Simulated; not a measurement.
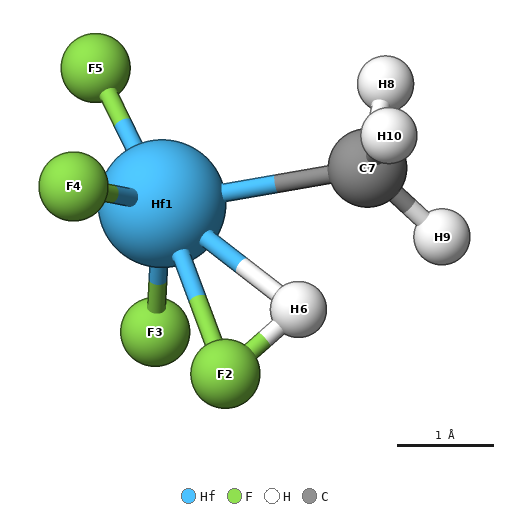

**Figure 1.** The structure as given in the input (ball-and-stick view, seen at a tilt; atoms are numbered from 1 in the order of the input). Sticks mark near contacts. Bond lengths as drawn: C–H 1.10 to 1.11 Å, C–Hf 2.22 Å, F–H 1.03 Å, F–Hf 1.84 to 2.22 Å and H–Hf 2.05 Å.

**Geometry relaxation, with input and output: CH₄F₄Hf**

- system: CH₄F₄Hf
- method: RKS PBE0-D4/def2-SVP

The input holds or restrains some coordinates. Figures and captions count atoms from 1; the log counts them from 0 in places.

The input:
```yaml
crystal:
  periodic: [false, false, false]
  atoms:
    - {symbol: Hf, position_ang: [-0.549300, 0.896100, -0.211600]}
    - {symbol: F, position_ang: [-1.552400, -0.763800, 0.868300]}
    - {symbol: F, position_ang: [-1.776700, 0.296100, -1.442600]}
    - {symbol: F, position_ang: [-0.817700, 1.615300, 1.459200]}
    - {symbol: F, position_ang: [0.153000, 2.358200, -1.101400]}
    - {symbol: H, position_ang: [-0.578300, -0.986800, 0.608100]}
    - {symbol: C, position_ang: [1.007800, -0.679900, -0.032000]}
    - {symbol: H, position_ang: [1.790500, -0.274500, -0.706300]}
    - {symbol: H, position_ang: [0.839200, -1.702200, -0.398800]}
    - {symbol: H, position_ang: [1.483900, -0.758500, 0.957100]}
basis:
  gaussian: {orbitals: def2-SVP}
hamiltonian: {xc: pbe0, dispersion: d4}
relax: {f_tol: 0.04, max_steps: 150, escape_saddle: false, constraints: [{distance: [0, 6]}, {distance: [1, 5]}, {distance: [0, 1]}, {distance: [5, 6]}]}
```

Launch command:
```bash
dft run in.yaml --threads 8 --pin off --events-out ev --progress --plain --max-ram 19148MiB
```

The program's output:
```
Functional definition: PBE0
  name "PBE0"
  cite "Adamo & Barone, J. Chem. Phys. 110, 6158 (1999) doi:10.1063/1.478522"
  cite "Perdew, Burke & Ernzerhof, Phys. Rev. Lett. 77, 3865 (1996) doi:10.1103/PhysRevLett.77.3865"
  parent pbe
  parameter a = 0.25
  parameter kappa = 0.804
  parameter beta = 0.06672455060314922
  exchange = (1 - a)*pbe_x(kappa = kappa, mu = beta*pi^2/3) + a*exact_x
  correlation = pbe_c(beta = beta)
1275 factors; integrals over basis functions are off by at most 2.8e-4 eV
mean field evaluation 1: about -13252.4656 eV, gradient 7.1e1 eV
mean field evaluation 2: about -13237.6335 eV, gradient 1.2e2 eV
mean field evaluation 4: about -13261.6135 eV, gradient 4.0e0 eV
mean field evaluation 8: about -13261.6972 eV, gradient 7.3e-2 eV
mean field evaluation 16: about -13261.6972 eV, gradient 5.6e-5 eV
mean field -13261.69724140 eV, -487.3583845201 hartree, gradient 5.6e-5 eV, S^2 0.000000; 0 other end points of the search recorded, 0 dependent functions left out
the calculation of the forces begins
reference -13261.69730035 eV, -487.3583866867 hartree; 29, 29 occupied and 93, 93 virtual orbitals, 1275 factors
relax step   1: F+E_penalty+E_count = -13261.83255317 eV  Δ(F+E_penalty+E_count) = +0.000e0 eV  max|allowed force component| = 2.345e0 eV/Å  Δτ_max = 0.0000 Å  (27 SCF iters, accepted)
  distance Hf 0 - C 6 held at 2.222744 Å   reaction = -6.5633e-2 eV/Å
  distance F 1 - H 5 held at 1.032620 Å   reaction = +1.3946e0 eV/Å
  distance Hf 0 - F 1 held at 2.219834 Å   reaction = -3.6417e-1 eV/Å
  distance H 5 - C 6 held at 1.737708 Å   reaction = -2.1036e-2 eV/Å
these checks for a lower state are left out or cut short: starts, cluster_reference, orbital_swaps, neighbouring_geometries, increment
1275 factors; integrals over basis functions are off by at most 2.9e-4 eV
mean field -13262.14193440 eV, -487.3747266865 hartree, gradient 1.4e-5 eV, S^2 0.000000; 0 other end points of the search recorded, 0 dependent functions left out
[... from here on the field's lines of each further geometry are left out, up to the last ...]
relax step   2: F+E_penalty+E_count = -13262.28484612 eV  Δ(F+E_penalty+E_count) = -4.523e-1 eV  max|allowed force component| = 3.408e-1 eV/Å  Δτ_max = 0.1901 Å  (35 SCF iters, accepted)
relax step   3: F+E_penalty+E_count = -13262.37852879 eV  Δ(F+E_penalty+E_count) = -9.368e-2 eV  max|allowed force component| = 5.029e-1 eV/Å  Δτ_max = 0.1953 Å  (35 SCF iters, accepted)
relax step   4: F+E_penalty+E_count = -13262.43552901 eV  Δ(F+E_penalty+E_count) = -5.700e-2 eV  max|allowed force component| = 2.200e-1 eV/Å  Δτ_max = 0.2000 Å  (34 SCF iters, accepted)
relax step   5: F+E_penalty+E_count = -13262.46900424 eV  Δ(F+E_penalty+E_count) = -3.348e-2 eV  max|allowed force component| = 3.826e-1 eV/Å  Δτ_max = 0.1879 Å  (29 SCF iters, accepted)
relax step   6: F+E_penalty+E_count = -13262.48105290 eV  Δ(F+E_penalty+E_count) = -1.205e-2 eV  max|allowed force component| = 8.980e-1 eV/Å  Δτ_max = 0.1937 Å  (29 SCF iters, accepted)
relax step   7: F+E_penalty+E_count = -13262.51581153 eV  Δ(F+E_penalty+E_count) = -3.476e-2 eV  max|allowed force component| = 1.322e-1 eV/Å  Δτ_max = 0.1417 Å  (30 SCF iters, accepted)
relax step   8: F+E_penalty+E_count = -13262.51705480 eV  Δ(F+E_penalty+E_count) = -1.243e-3 eV  max|allowed force component| = 5.885e-2 eV/Å  Δτ_max = 0.0830 Å  (30 SCF iters, accepted)
the calculation of the forces begins
reference -13262.37550310 eV, -487.3833101778 hartree; 29, 29 occupied and 93, 93 virtual orbitals, 1275 factors
relax step   9: F+E_penalty+E_count = -13262.51818460 eV  Δ(F+E_penalty+E_count) = -1.130e-3 eV  max|allowed force component| = 3.660e-3 eV/Å  Δτ_max = 0.0212 Å  (31 SCF iters, accepted)
```

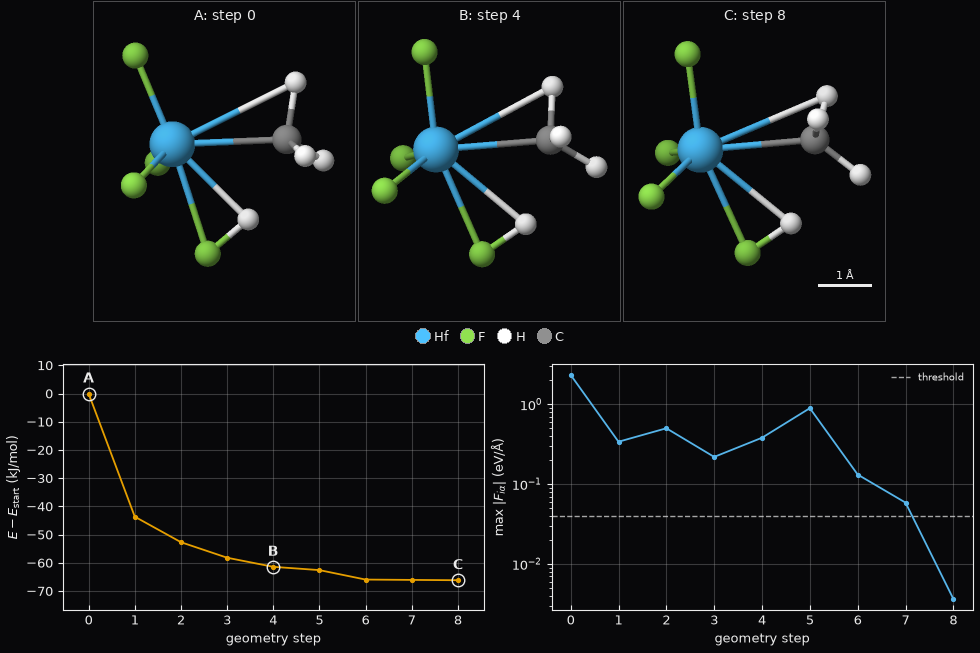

**Figure 2.** Frames of the restrained relaxation (ball-and-stick view, seen on its broad side) above the curves, on which the letters mark them (the first geometry is step 0 here and step 1 in the log).

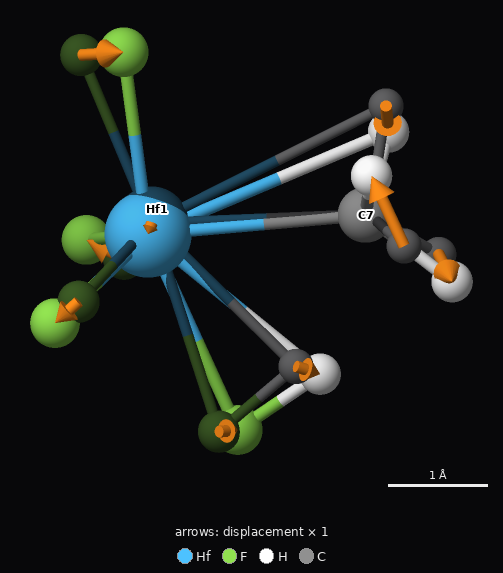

**Figure 3.** Start (faint) and end (solid) with the displacements as orange arrows, at true length (ball-and-stick view, seen on its broad side). The two geometries are laid on each other by the best rigid fit. Over 8 geometry steps the energy falls by 66.2 kJ/mol. The largest force component goes from 2.3 to 0.0037 eV/Å. The atom that moves furthest after the best rigid fit is H10 (0.78 Å). By element the largest moves are H 0.78 Å, F 0.56 Å, Hf 0.12 Å, C 0.04 Å. Among the contacts that change: Hf1–H6 2.054 → 2.251 Å, Hf1–F3 1.839 → 1.912 Å, Hf1–F5 1.850 → 1.911 Å, Hf1–H8 2.663 → 2.673 Å. Among the angles that change: Hf1–C7–H9 121.7° → 135.8°, Hf1–C7–H10 115.2° → 101.4°, Hf1–F2–H6 67.2° → 78.4°. (Atoms are counted from 1 in the order of the input.)

```
  distance Hf 0 - C 6 held at 2.222744 Å   reaction = -9.7745e-1 eV/Å
  distance F 1 - H 5 held at 1.032620 Å   reaction = +1.1764e0 eV/Å
  distance Hf 0 - F 1 held at 2.219834 Å   reaction = -4.4128e-1 eV/Å
  distance H 5 - C 6 held at 1.737708 Å   reaction = +3.4046e-1 eV/Å
1275 factors; integrals over basis functions are off by at most 1.0e-3 eV
mean field -13262.37544337 eV, -487.3833079830 hartree, gradient 1.5e-5 eV, S^2 0.000000; 1 other end points of the search recorded, 0 dependent functions left out
the calculation of the forces begins
reference -13262.37550310 eV, -487.3833101778 hartree; 29, 29 occupied and 93, 93 virtual orbitals, 1275 factors
Total energy: -13262.51824433 eV, -487.3885558212 hartree
Atom 0 at    -0.622568     0.885874    -0.113105 Å, force    -0.520631     1.052878    -0.186066 eV/Å
Atom 1 at    -1.525272    -0.979033     0.683708 Å, force     0.934299    -0.701746    -0.023153 eV/Å
Atom 2 at    -1.891106     0.718491    -1.533925 Å, force    -0.003153    -0.000475    -0.002762 eV/Å
Atom 3 at    -1.112152     1.662835     1.564155 Å, force    -0.000227    -0.000059     0.000285 eV/Å
Atom 4 at     0.608523     2.168705    -0.813001 Å, force    -0.001281    -0.000611    -0.000229 eV/Å
Atom 5 at    -0.547666    -1.271743     0.525873 Å, force    -0.816016     0.452589     0.069357 eV/Å
Atom 6 at     0.974576    -0.658515    -0.045405 Å, force     0.403015    -0.799823     0.142204 eV/Å
Atom 7 at     1.327776    -0.657401    -1.093319 Å, force    -0.000097     0.000878     0.001335 eV/Å
Atom 8 at     1.041157    -1.721052     0.265300 Å, force     0.003660    -0.002554    -0.000692 eV/Å
Atom 9 at     1.746732    -0.148160     0.559718 Å, force     0.000429    -0.001076    -0.000277 eV/Å
Dipole moment:     0.349571    -0.604222     0.095716 e Å
```

Trajectory as extended XYZ (Å, eV, eV/Å), 9 frames, from step=1 to step=9:
```
10
Properties=species:S:1:pos:R:3:forces:R:3 step=1 energy=-13261.83255
Hf   -0.5493    0.8961   -0.2116    0.5538   0.0016  -0.1756
F    -1.5524   -0.7638    0.8683    1.5007  -0.8383  -0.1663
F    -1.7767    0.2961   -1.4426   -1.8570  -0.5944  -1.8650
F    -0.8177    1.6153    1.4592   -0.4859   1.2939   2.3453
F     0.1530    2.3582   -1.1014    1.1015   1.6143  -1.0970
H    -0.5783   -0.9868    0.6081   -1.0795  -0.7364   0.6726
C     1.0078   -0.6799   -0.0320    0.2275  -0.5946   0.3119
H     1.7905   -0.2745   -0.7063   -0.1819   0.0941  -0.0325
H     0.8392   -1.7022   -0.3988    0.0842  -0.2207  -0.0701
H     1.4839   -0.7585    0.9571    0.1365  -0.0196   0.0766
10
Properties=species:S:1:pos:R:3:forces:R:3 step=2 energy=-13262.28485
Hf   -0.5601    0.9118   -0.2134   -0.5002   0.6951  -0.1130
F    -1.4962   -0.7910    0.8599    1.3052  -1.2221   0.0267
F    -1.8425    0.3478   -1.5042   -0.2381   0.0906  -0.1991
F    -0.8560    1.7050    1.4932   -0.1326   0.2517   0.1710
F     0.2474    2.3714   -1.1373    0.3408   0.0274  -0.1249
H    -0.5537   -1.1659    0.6668   -1.4722   0.6532   0.2458
C     0.9727   -0.6851   -0.0104    0.9327  -0.2421  -0.1254
H     1.7192   -0.2293   -0.7130   -0.2561  -0.1712   0.1841
H     0.8630   -1.7117   -0.3958   -0.0026  -0.1343  -0.0663
H     1.5061   -0.7530    0.9542    0.0232   0.0515   0.0012
10
Properties=species:S:1:pos:R:3:forces:R:3 step=3 energy=-13262.37853
Hf   -0.6083    0.8854   -0.1780   -0.4198   1.5595  -0.5610
F    -1.4871   -0.8625    0.8709    1.2771  -0.9391  -0.0802
F    -1.9171    0.4330   -1.5131    0.1643   0.1356   0.2525
F    -0.9488    1.7728    1.4936   -0.0293  -0.1110  -0.2736
F     0.3972    2.2490   -1.1099   -0.1962  -0.5029   0.2976
H    -0.5335   -1.1966    0.6582   -1.2918   0.4940   0.2351
C     0.9760   -0.6655   -0.0193    0.8522  -0.5117  -0.0152
H     1.6876   -0.2195   -0.7592   -0.3186  -0.0840   0.1605
H     0.8866   -1.7103   -0.3723    0.0159  -0.0554   0.0441
H     1.5474   -0.6859    0.9292   -0.0539   0.0151  -0.0598
10
Properties=species:S:1:pos:R:3:forces:R:3 step=4 energy=-13262.43553
Hf   -0.6173    0.8830   -0.1528   -0.5397   0.8850  -0.3294
F    -1.4866   -0.9040    0.8365    0.9578  -0.8773  -0.0328
F    -1.9503    0.5307   -1.4819    0.0648   0.0909   0.0684
F    -1.0128    1.7858    1.4868   -0.0154   0.0225  -0.0185
F     0.5367    2.1172   -1.0538   -0.0435  -0.0003   0.0510
H    -0.5394   -1.2462    0.6086   -1.0044   0.6138   0.1183
C     0.9712   -0.6665   -0.0252    0.5564  -0.6891   0.1429
H     1.5431   -0.2026   -0.8600   -0.0154  -0.2200   0.1428
H     0.9753   -1.7516   -0.2495   -0.0155   0.0661  -0.0280
H     1.5802   -0.5457    0.8913    0.0549   0.1084  -0.1148
10
Properties=species:S:1:pos:R:3:forces:R:3 step=5 energy=-13262.46900
Hf   -0.6238    0.8680   -0.1407   -0.6285   1.1975  -0.2923
F    -1.4961   -0.9488    0.7897    0.9079  -0.7244  -0.0651
F    -1.9635    0.6361   -1.4909    0.1220  -0.0113   0.0819
F    -1.0643    1.7630    1.4911    0.0273  -0.0327  -0.0182
F     0.5800    2.1024   -0.9755   -0.0832  -0.0430   0.0673
H    -0.5342   -1.2590    0.5782   -0.8226   0.4721   0.0954
C     0.9819   -0.6649   -0.0285    0.4765  -0.9975   0.6127
H     1.4664   -0.3250   -0.9581    0.1438  -0.1113  -0.1269
H     0.9941   -1.7798   -0.0832    0.0578   0.2976   0.0058
H     1.6595   -0.3921    0.8178   -0.2010  -0.0470  -0.3606
10
Properties=species:S:1:pos:R:3:forces:R:3 step=6 energy=-13262.48105
Hf   -0.6271    0.8665   -0.1197   -0.6106   1.3342  -0.4442
F    -1.5092   -0.9828    0.7345    0.9164  -0.6419  -0.0245
F    -1.9454    0.6980   -1.5048    0.1859  -0.0266   0.1454
F    -1.1040    1.7330    1.5182    0.0455  -0.0784  -0.0187
F     0.6178    2.1100   -0.8865   -0.1763  -0.1246   0.1054
H    -0.5337   -1.2725    0.5587   -0.7891   0.4264   0.0375
C     0.9832   -0.6631   -0.0305    0.4952  -0.7563  -0.7444
H     1.4138   -0.4756   -1.0679   -0.3514  -0.2782   0.8980
H     1.0077   -1.7671    0.1012    0.1308   0.1378  -0.0262
H     1.6968   -0.2465    0.6968    0.1537   0.0075   0.0716
10
Properties=species:S:1:pos:R:3:forces:R:3 step=7 energy=-13262.51581
Hf   -0.6181    0.8858   -0.1173   -0.5606   1.0746  -0.2061
F    -1.5213   -0.9700    0.6998    0.9218  -0.7156  -0.0225
F    -1.9002    0.6972   -1.5241    0.0241   0.0075   0.0168
F    -1.0999    1.6811    1.5543    0.0089  -0.0136  -0.0158
F     0.5941    2.1731   -0.8452   -0.0056  -0.0378   0.0201
H    -0.5477   -1.2698    0.5308   -0.8102   0.4611   0.0723
C     0.9760   -0.6613   -0.0415    0.4726  -0.8713   0.1623
H     1.3543   -0.6034   -1.0818    0.0042  -0.0045   0.0896
H     1.0319   -1.7449    0.2066   -0.0132   0.1322  -0.0185
H     1.7310   -0.1877    0.6184   -0.0420  -0.0326  -0.0983
10
Properties=species:S:1:pos:R:3:forces:R:3 step=8 energy=-13262.51706
Hf   -0.6297    0.8869   -0.1090   -0.4486   1.0170  -0.2270
F    -1.5257   -0.9826    0.6845    0.9452  -0.6775  -0.0198
F    -1.8903    0.7173   -1.5358   -0.0273   0.0102  -0.0148
F    -1.1158    1.6648    1.5683   -0.0135   0.0113   0.0254
F     0.6204    2.1525   -0.8062   -0.0279   0.0273  -0.0015
H    -0.5468   -1.2704    0.5260   -0.8139   0.4331   0.0563
C     0.9718   -0.6533   -0.0508    0.4288  -0.8190   0.1740
H     1.3320   -0.6610   -1.0960   -0.0345   0.0145  -0.0101
H     1.0393   -1.7133    0.2677   -0.0003  -0.0202   0.0065
H     1.7448   -0.1408    0.5514   -0.0079   0.0033   0.0110
10
Properties=species:S:1:pos:R:3:forces:R:3 step=9 energy=-13262.51819
Hf   -0.6226    0.8859   -0.1131   -0.5206   1.0529  -0.1861
F    -1.5253   -0.9790    0.6837    0.9343  -0.7017  -0.0232
F    -1.8911    0.7185   -1.5339   -0.0032  -0.0005  -0.0028
F    -1.1122    1.6628    1.5642   -0.0002  -0.0001   0.0003
F     0.6085    2.1687   -0.8130   -0.0013  -0.0006  -0.0002
H    -0.5477   -1.2717    0.5259   -0.8160   0.4526   0.0694
C     0.9746   -0.6585   -0.0454    0.4030  -0.7998   0.1422
H     1.3278   -0.6574   -1.0933   -0.0001   0.0009   0.0013
H     1.0412   -1.7211    0.2653    0.0037  -0.0026  -0.0007
H     1.7467   -0.1482    0.5597    0.0004  -0.0011  -0.0003
```

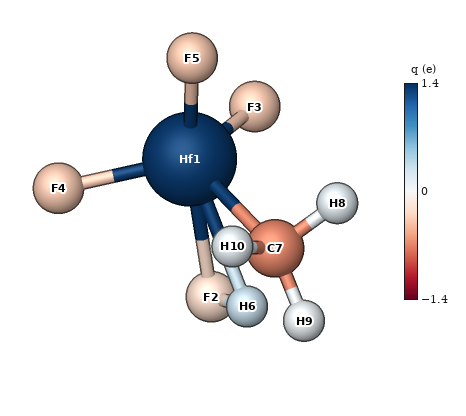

**Figure 4.** Mulliken charges, as the colour of each atom (ball-and-stick view, seen at a tilt; atoms are numbered from 1 in the order of the input). By element: Hf +1.34, F −0.37 to −0.25, H +0.09 to +0.31 and C −0.67 e.

Summary:

| quantity | value |
| --- | --- |
| outcome | converged under the restraints of the input |
| total energy | −13262.5182 eV |
| mean-field energy | −13262.3755 eV |
| dispersion energy | −0.1427 eV |
| SCF solution under orbital rotations | stable |
| largest force (length of the vector) at the end, held atoms and coordinates included | 1.189 eV/Å |
| dipole moment | 3.38 D |
| hardware | 8 threads of Intel Xeon @ 2.50GHz, 180 GiB of memory available, shared host |
| wall time | 32 s (CPU time 3 min) |
| peak memory | 0.33 GiB |
